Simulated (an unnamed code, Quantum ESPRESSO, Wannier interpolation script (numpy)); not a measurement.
## IrPt: intrinsic spin Hall effect

Aim: the intrinsic spin Hall conductivity of IrPt and its change with filling.

Program: the unnamed code. Level of theory: PBE, plane waves, spinors with spin–orbit coupling; Wannier interpolation. Results are calculated unless marked as measured.

## (1) The starting structure

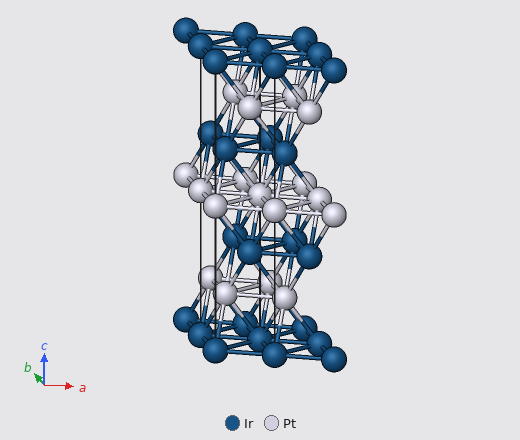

Start, viewed slightly off an axis; iridium blue, platinum light grey. 2×2×1 cells are drawn. This picture shows the conventional cell, with its axes. Some periodic images of atoms are drawn too.

The cell is taken from the Materials Project. The cell comes from a database of computed structures and need not be a phase that has been made.

## (2) Self-consistent run

A spin Hall current needs spin–orbit coupling here, so the states are spinors from the start. The run fixes the density and the energy scale for the windows of the Wannier step. A path through the zone is solved too, as a test for the model.

input.yaml reads:

```yaml
crystal:
  lattice:
    - [1.3924249017, 0.8039168918, 4.4996969227]
    - [-1.3924249017, 0.8039168918, 4.4996969227]
    - [0.0, -1.6078337837, 4.4996969227]
  atoms:
    - { symbol: Ir, position: [0.0, 0.0, 0.0] }
    - { symbol: Pt, position: [0.5, 0.5, 0.5] }
kpoints:
  mp_grid: { grid: [9, 9, 9] }
  band_path:
    path:
      - [0.0, 0.0, 0.0]
      - [0.5, 0.5, 0.5]
      - [0.8120536812, 0.1879463188, 0.5]
      - [0.5, -0.1879463188, 0.1879463188]
      - [0.5, 0.0, 0.0]
      - [0.0, 0.0, 0.0]
    npoints: 15
scf:
  occupations: { method: fermi_dirac, width: 0.05 }
  n_extra_bands: 19
  max_iter: 120
  lower_state_search: "off"
hamiltonian:
  xc: pbe
  pseudopotentials: { kind: nc_fr }
magnetization:
  noncollinear: true
  spin_orbit: true
basis:
  ecutwfc: 910.0
output:
  write_bands: true
  eigenvalues: true
checkpoint:
  write: ck
```

Launch:

```sh
$ dft run input.yaml --threads 4 --pin off --max-ram 9216MiB --backend cpu --events-out ev --progress --plain --runs-dir out
```

Numbers of over 12 decimals in the logs are rounded to 6 here.

What it wrote:

```text
Warning: basis.ecutwfc = 910 eV is below the records' recommended 1142.878222 eV, and the density's cutoff is lower with it unless basis.ecutrho_ratio is high enough to keep the records' density cutoff: compare with a run at a higher cutoff
basis.fft_grid_basis auto: the FFT boxes are laid along the combinations [[1, 0, -1], [0, 1, -1], [0, 0, 1]] of the cell's own vectors, 2.785, 2.785 and 4.778 Å long. The dense box has 30×30×48 points. Along the cell's own vectors, as sized, it would have 48×48×48, 2.56 times as many. Of the 12 symmetry operations that the crystal satisfies within crystal.symmetry.tolerance (time reversal apart; of a slab, those that [...]
scf.n_extra_bands = 19 over 35 filled bands (N_el = 35.0): the run solves 54 bands
Engine: dft, aarch64-unknown-linux-gnu
Pseudopotentials: kind: nc_fr
Pseudopotential: Ir, nc_fr, valence charge 17, recommended cutoff 925.187132 eV (normal), Ir.nc_fr.paw (PseudoDojo's, or run here from an input of PseudoDojo's: the run reads no file of this project's for it)
Pseudopotential: Pt, nc_fr, valence charge 18, recommended cutoff 1142.878222 eV (normal), Pt.nc_fr.paw (PseudoDojo's, or run here from an input of PseudoDojo's: the run reads no file of this project's for it)
Functional definition: PBE
  parameter kappa = 0.804
  parameter beta = 0.066725
  exchange = pbe_x(kappa = kappa, mu = beta*pi^2/3)
  correlation = pbe_c(beta = beta)
non-collinear run that drives no moment, with spin-orbit: no starting moment large enough to seed its density (crystal.atoms[].spin), no starting occupations that ask for one, no magnetisation constraint and no magnetic field, so the semilocal B_xc is pinned to zero
Crystal: 2 atoms, lattice volume = 30.222 Å³
Basis set: ecut = 910 eV, 1889 PW (Γ), FFT grids on a1−a3, a2−a3, a3
Bands: 54, of which v1, the nominal top of the filled ones, is band 35 counted from 1 (34 counted from 0)
Symmetry: 12 space group operations + 12 with time reversal
Magnetic group: BNS 166.98 (UNI 1328), of the structure as read, at distance tolerance 3.1e-5 Å
k-points: 85 of 729
Projection manifold: j_resolved (fully-relativistic pseudo-atomic orbitals)
Non-local potential: Ir, projectors of the file, l = 0: 2, l = 1: 4, l = 2: 4, l = 3: 4
Non-local potential: Pt, projectors of the file, l = 0: 2, l = 1: 4, l = 2: 4, l = 3: 4
Initial density: superposition of atomic densities (chi_scale 0.1, normalization cell, long waves kept (reshape's long-wave potential 0.00 eV rms))
Initial wavefunctions: pseudopotential atomic-orbital guess
Functional: x = pbe(κ = 0.804, μ = 0.219515), c = pbe(β = 0.066725)
SCF iter   1: F=—  HF=-6700.763576 eV  |F-HF|=—  |Δ(HF+E_count)|=         —  Δρ=1.81e-1  dr2=2.15e1  dr2_m=0.00e0 (ungated)  ethr=3.10e-3  |M|=0.00e0 ∫|m|=0.00e0 μB  |m|>n=0.0e0 m-floor=0.0e0 τ_xc=0.0e0  β_m=0.30  ⟨swp⟩=9.9  Hψ=14650  notcnv=0  defer=42
preconditioner: auto → Kerker (q_TF=auto, 2.796 Å⁻¹)  [metal: Δε(μ)=0.016 eV  Ē_g=14.649 eV  σ=0.050 eV  W_gap=0.08  n_scr=16 (ndim 8)  ℏωp=29.4 eV  f_vac=0.000  D(μ)=2.72/eV (n_scr^D=28)]
spin=Noncollinear: Kerker preconditioning applied to the charge; magnetization (m_x, m_y, m_z) channels mix plain (no charge-response kernel on spin).
SCF iter   2: F=—  HF=-6698.742850 eV  |F-HF|=—  |Δ(HF+E_count)|=    2.02e0  Δρ=5.34e-2  dr2=1.12e0  dr2_m=0.00e0 (ungated)  ethr=3.10e-3  |M|=0.00e0 ∫|m|=0.00e0 μB  |m|>n=0.0e0 m-floor=0.0e0 τ_xc=0.0e0  β_m=0.34  ⟨swp⟩=3.6  Hψ=4280  notcnv=0  defer=920
SCF iter   3: F=—  HF=-6698.587665 eV  |F-HF|=—  |Δ(HF+E_count)|=   1.55e-1  Δρ=3.08e-2  dr2=2.23e-1  dr2_m=0.00e0 (ungated)  ethr=3.10e-3  |M|=0.00e0 ∫|m|=0.00e0 μB  |m|>n=0.0e0 m-floor=0.0e0 τ_xc=0.0e0  β_m=0.60  ⟨swp⟩=1.9  Hψ=2219  notcnv=0  defer=920
SCF iter   4: F=—  HF=-6698.526717 eV  |F-HF|=—  |Δ(HF+E_count)|=   6.09e-2  Δρ=6.76e-3  dr2=2.22e-2  dr2_m=0.00e0 (ungated)  ethr=6.36e-4  |M|=0.00e0 ∫|m|=0.00e0 μB  |m|>n=0.0e0 m-floor=0.0e0 τ_xc=0.0e0  β_m=0.70  ⟨swp⟩=3.4  Hψ=3989  notcnv=0  defer=914
SCF iter   5: F=—  HF=-6698.524247 eV  |F-HF|=—  |Δ(HF+E_count)|=   2.47e-3  Δρ=1.86e-3  dr2=8.01e-4  dr2_m=0.00e0 (ungated)  ethr=6.34e-5  |M|=0.00e0 ∫|m|=0.00e0 μB  |m|>n=0.0e0 m-floor=0.0e0 τ_xc=0.0e0  β_m=0.75  ⟨swp⟩=1.9  Hψ=2577  notcnv=0  defer=906
SCF iter   6: F=—  HF=-6698.524118 eV  |F-HF|=—  |Δ(HF+E_count)|=   1.29e-4  Δρ=8.71e-4  dr2=7.14e-5  dr2_m=0.00e0 (ungated)  ethr=2.29e-6  |M|=0.00e0 ∫|m|=0.00e0 μB  |m|>n=0.0e0 m-floor=0.0e0 τ_xc=0.0e0  β_m=0.88  ⟨swp⟩=2.4  Hψ=3246  notcnv=0  defer=906
SCF iter   7: F=—  HF=-6698.524181 eV  |F-HF|=—  |Δ(HF+E_count)|=   6.27e-5  Δρ=1.81e-4  dr2=7.81e-6  dr2_m=0.00e0 (ungated)  ethr=2.04e-7  |M|=0.00e0 ∫|m|=0.00e0 μB  |m|>n=0.0e0 m-floor=0.0e0 τ_xc=0.0e0  β_m=0.86  ⟨swp⟩=2.4  Hψ=3358  notcnv=0  defer=906
SCF iter   8: F=—  HF=-6698.524180 eV  |F-HF|=—  |Δ(HF+E_count)|=   1.05e-6  Δρ=4.12e-5  dr2=3.27e-7  dr2_m=0.00e0 (ungated)  ethr=2.23e-8  |M|=0.00e0 ∫|m|=0.00e0 μB  |m|>n=0.0e0 m-floor=0.0e0 τ_xc=0.0e0  β_m=0.93  ⟨swp⟩=2.7  Hψ=3107  notcnv=0  defer=906
SCF iter   9: F=-6698.524180 eV  HF=-6698.524180 eV  |F-HF|=4.36e-8  |Δ(HF+E_count)|=   1.36e-8  Δρ=1.19e-5  dr2=5.03e-8  dr2_m=0.00e0 (ungated)  ethr=2.86e-10  |M|=0.00e0 ∫|m|=0.00e0 μB  |m|>n=0.0e0 m-floor=0.0e0 τ_xc=0.0e0  ⟨swp⟩=10.2  Hψ=11304  notcnv=0
SCF 1 converged in 9 iterations: F = -6698.524180 eV  dr2 = 5.03e-8
NSCF: frozen V_eff on 76 k-points
SCF converged after 9 iterations
Magnetization: |M| = 0.0000 μB,  M = (+0.0000, +0.0000, +0.0000) μB
Absolute magnetization: 0.0000 μB (∫|m|)
  site 0: m = (+0.0000, +0.0000, +0.0000) μB, |m| = 0.0000 μB  (R = 1.14 Å)
  site 1: m = (+0.0000, +0.0000, +0.0000) μB, |m| = 0.0000 μB  (R = 1.14 Å)
Free energy (F): -6698.524180 eV
Harris-Foulkes:  -6698.524180 eV  (|F-HF|=4.36e-8)
Internal energy: -6698.498347 eV  (E = F + TS)
E sigma→0 (E₀):  -6698.511263 eV
Entropy (-TS):   -0.025833 eV (-12.917 meV/atom)
Fermi energy:    23.799786 eV
--- Per-component energies (eV) ---
  E_band       = -247.265846
  E_kinetic    = 1894.266689
  E_local      = -3502.215611  (includes V_loc(G=0)·N_el)
  E_nonlocal   = 367.260303
  E_hartree    = 940.560218
  E_xc         = -1244.861616
  E_vxc        = -887.696772  (∫ρ·V_xc dr)
  E_ewald      = -5153.508329
  E_smearing   = -0.025833  (= −TS)
  E_closure    = 0.000000  (closes the sum)
  Σ components = -6698.524180   (vs F -6698.524180, Δ=0.00e0)
--- Band table (eV; the first three rows and the last of 85) ---
  k-point 0: bands = [... 31 lower, 22.4358, 22.5359, 22.5359, 23.1023, 23.1023, 23.9938, 23.9938, 24.5910, ... 15 higher]
  k-point 1: bands = [... 31 lower, 21.6871, 22.2810, 22.2810, 22.6037, 22.6037, 24.0984, 24.0984, 26.0413, ... 15 higher]
  k-point 2: bands = [... 31 lower, 21.2041, 21.9364, 21.9364, 23.0266, 23.0266, 23.7174, 23.7174, 27.7168, ... 15 higher]
  k-point 84: bands = [... 31 lower, 21.4322, 21.7282, 21.7282, 22.1677, 22.1677, 23.3100, 23.3100, 23.7806, ... 15 higher]
```

Run time: 22 s. Hardware: 4 threads of Arm Neoverse V2, shared host; peak memory 0.83 GiB.

Reading the cycles: dr2 is the Hartree energy of the density residual (eV), the measure of convergence; HF is the Harris–Foulkes estimate of the energy, which meets the free energy F at convergence.

This step gave:

* Fermi energy: 23.80 eV

The run, held to time reversal, converged; its Fermi energy lies at 23.80 eV on this program's zero.

The cutoff lies under the one recommended for these potentials, to save time; total energies need not be converged at it.

## (3) Wannier functions

The dense sums are done on a tight-binding model made from this coarse mesh. The frozen window covers the Fermi energy, where the model has to be best; the outer window reaches high to give the trial orbitals states to project on.

Trial orbitals: Ir 6s, Ir 6p, Ir 5d, Pt 6s, Pt 6p and Pt 5d (36 spinor functions). The windows are counted from the Fermi energy of the run before: outer to 40.7 eV above it, frozen to 3.0 eV.

input.yaml, the sections that differ from step 2:

```yaml
kpoints:
  mp_grid: { grid: [9, 9, 9] }
checkpoint:
  read: ck
  post_process_only: true
output:
  wannier:
    kmesh: [6, 6, 6]
    projections:
      - { species: Ir, l: s, shell: 6 }
      - { species: Ir, l: p, shell: 6 }
      - { species: Ir, l: d, shell: 5 }
      - { species: Pt, l: s, shell: 6 }
      - { species: Pt, l: p, shell: 6 }
      - { species: Pt, l: d, shell: 5 }
    seedname: w
    disentanglement: { window: [13.22, 64.5], frozen_window: [13.22, 26.8] }
# crystal, scf, hamiltonian, magnetization, basis: as in step 2
```

What it wrote:

```text
[...]
Ir: the file doesn't list 6p, so it is added from the neutral free atom
Pt: the file doesn't list 6p, so it is added from the neutral free atom
[...]
Crystal: 2 atoms, lattice volume = 30.222 Å³
Basis set: ecut = 910 eV, 1889 PW (Γ), FFT grids on a1−a3, a2−a3, a3
Bands: 54, of which v1, the nominal top of the filled ones, is band 35 counted from 1 (34 counted from 0)
Symmetry: 12 space group operations + 12 with time reversal
[...]
k-points: 85 of 729
Projection manifold: j_resolved (fully-relativistic pseudo-atomic orbitals)
[...]
Stability of the state it starts from, as read at its close in the noncollinear treatment: not read negative (Ritz values of 1 − χ₀K, real part plus size of imaginary part, from 0.95 to 1.2, by its mixing steps under the symmetry group of the SCF that read it)
[...]
NSCF: frozen V_eff on 85 k-points
SCF 1: post-processed at a frozen density
[...]
WARN: eigensolver did not converge (k=6): 2 band(s) unlocked after 20 sweeps at ethr=2.10e-12 eV (storage-precision floor; scheduled 1.00e-12 eV) (lowest unlocked band 52, counted from 0; max residual 5.44e-6 eV among the unlocked bands, 5.44e-6 eV over every band; other slots of this pass that fall short are told together in one closing line; warning suppressed until the next SCF loop or pass starts)
WARN: eigensolver did not converge in 4 slots of this pass, the one above among them; of largest residual over every band (k=33): 2 band(s) unlocked (lowest unlocked band 52, counted from 0; max residual 1.92e-4 eV among the unlocked bands, 1.92e-4 eV over every band); of lowest unlocked band (k=6): band 52
the Wannier pass solved 34 of the 216 points of its mesh, and has the states at the others by symmetry: states obtained by the crystal's operations at points that were solved too leave a residual of 6.63e-13 eV (read by the count's bands and the next), within 5.56e-6 eV
[...]
post-processed at a frozen density (a non-self-consistent diagonalisation pass)
Frozen density: held to its close (this run's Kohn–Sham map moves it by 1.002 times the closing residual that it is held to, a close tighter than 2.5e-8 e/Å³ being held as that figure; up to 4 times is held)
Magnetization: |M| = 0.0000 μB,  M = (+0.0000, +0.0000, +0.0000) μB
Absolute magnetization: 0.0000 μB (∫|m|)
  site 0: m = (+0.0000, +0.0000, +0.0000) μB, |m| = 0.0000 μB  (R = 1.14 Å)
  site 1: m = (+0.0000, +0.0000, +0.0000) μB, |m| = 0.0000 μB  (R = 1.14 Å)
Free energy (F): -6698.524180 eV
[...]
Internal energy: -6698.498347 eV  (E = F + TS)
E sigma→0 (E₀):  -6698.511263 eV
Entropy (-TS):   -0.025833 eV (-12.917 meV/atom)
Fermi energy:    23.799786 eV
[...]
--- Band table (eV; the first three rows and the last of 85) ---
  k-point 0: bands = [... 31 lower, 22.4358, 22.5359, 22.5359, 23.1023, 23.1023, 23.9938, 23.9938, 24.5910, ... 15 higher]
  k-point 1: bands = [... 31 lower, 21.6871, 22.2810, 22.2810, 22.6037, 22.6037, 24.0984, 24.0984, 26.0413, ... 15 higher]
  k-point 2: bands = [... 31 lower, 21.2041, 21.9364, 21.9364, 23.0266, 23.0266, 23.7174, 23.7174, 27.7168, ... 15 higher]
  k-point 84: bands = [... 31 lower, 21.4322, 21.7282, 21.7282, 22.1677, 22.1677, 23.3100, 23.3100, 23.7806, ... 15 higher]
```

It took 89 s on 4 threads; peak memory 2.5 GiB; 5.6 min of CPU time.

The run warns that some states missed the solver's threshold; the test on the path below shows whether that reached the model.

The run wrote the overlaps, projections and energies for the next step.

[end of part 1 of 2]

[Logs and program files are shortened in this print: banners, set-up blocks, solver, clock and traceback lines can be left out without a mark of their own.]

[Logs are printed without paths, hosts, clocks, repeated set-up lines and the standing remarks that a program may print on its own settings, such as how far it seeks lower states.]

[Hosts, paths, dates, database ids (printed as entryN), source tags and the programs' standing remarks are cut or masked in the printed files.]

[Where a cell is said to come from a database of computed structures, the database is the Materials Project.]

[Lattice constants of own cells that a recipe calls measured were typed without a cited source.]

[This study's Quantum ESPRESSO runs used version 7.5.]
